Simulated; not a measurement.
## Electronic structure of GaP in real space

```xyz
4
Lattice="1.9486 -3.3750 0.0000 0.0000 0.0000 6.4243 -3.8971 0.0000 0.0000" Properties=species:S:1:pos:R:3 pbc="T T T"
Ga   -0.0597   -2.2500    3.2125
Ga   -1.8889   -1.1250    0.0004
P     0.0543   -2.2500    5.6145
P    -2.0029   -1.1250    2.4023
```

Space group P2₁; a structure from a database of computed crystals, not necessarily the ambient phase; changed on purpose from its base cell (mode 4 frozen in at -0.059 Å, equal normal strain along x, y and z +0.0167); computed pressure about −4 GPa in this cell; PAW files of the earlier set (soft_1).

All numbers below come from DFT PBEsol, scalar-relativistic, plane waves, PAW.

The density is the valence pseudo-density of a PAW calculation; it isn't the true density close to the nuclei.

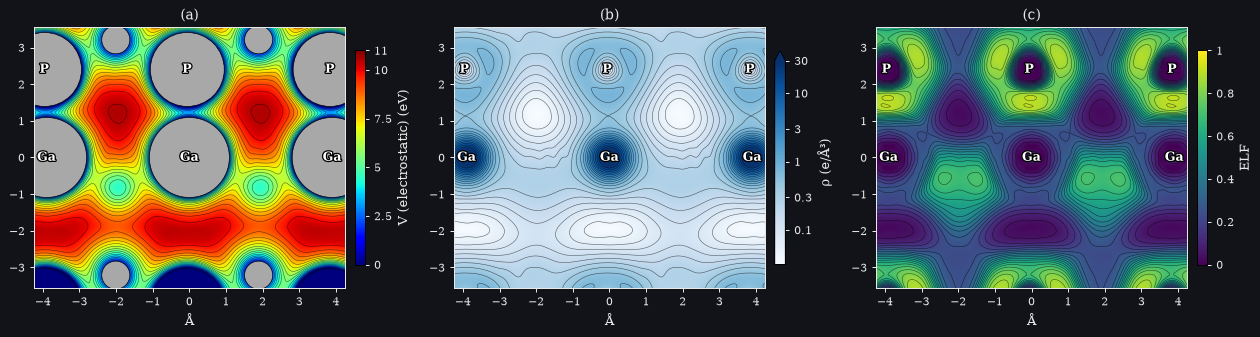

Figure 1. (a) electrostatic potential energy of an electron; (b) valence electron density; (c) ELF on the (001) plane of the conventional cell. Grey discs cover the atomic cores in the potential map.

Question: Read the bonding off the picture.

Answer:
- The plane passes through Ga and P nuclei.
- Ga–P (2.40 Å): ρ is about 0.5 e/Å³ halfway; the ELF peaks at about 0.90 in the valence shell of P, 0.8 Å from its nucleus, and is about 0.75 at the midpoint.
- Between the atoms the lowest density in this plane is 0.03 e/Å³.
- Outside the cores the potential energy rises away from the atoms and is highest about 2.2 Å from the nearest atoms; its zero is arbitrary.

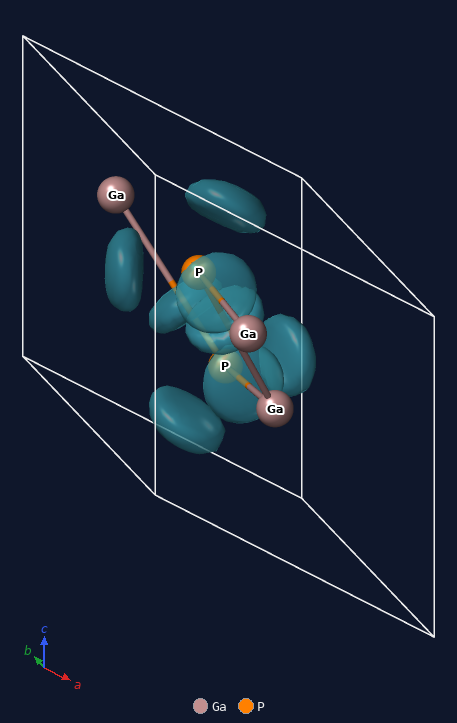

Figure 2. Isosurface of the electron localisation function at 0.85 (cyan), seen slightly off an axis. Core shells and regions of very low density are left out. Sticks mark near contacts.

Question: Where are the electrons localised?

Answer: At this value the surface marks out eight lobes of the valence shell of P pointing towards Ga (polar bonds), counted in one cell of 4 atoms. Regions shared between cells count once. Along the contacts the grid gives the following. Ga–P (2.39 Å): the ELF peaks at about 0.90 in the valence shell of P, 0.9 Å from its nucleus, and is about 0.75 at the midpoint.

Question: Does the calculation make it a metal, or give it a gap?

Answer: It is gapped, with a Kohn–Sham gap of 1.1 eV on the k-point mesh (the band edges may lie off the mesh, which would make the gap smaller).

Run time: the PBEsol single point behind this (4 atoms in its input) needed 55 s on one thread of Arm Neoverse N1, with a peak memory of 0.42 GiB. Launch command: `dft run input.yaml --threads 1 --pin off --max-ram 2048MiB --backend cpu --events-out ev --progress --plain --runs-dir out`. The host was shared with other jobs. The program was a development build.
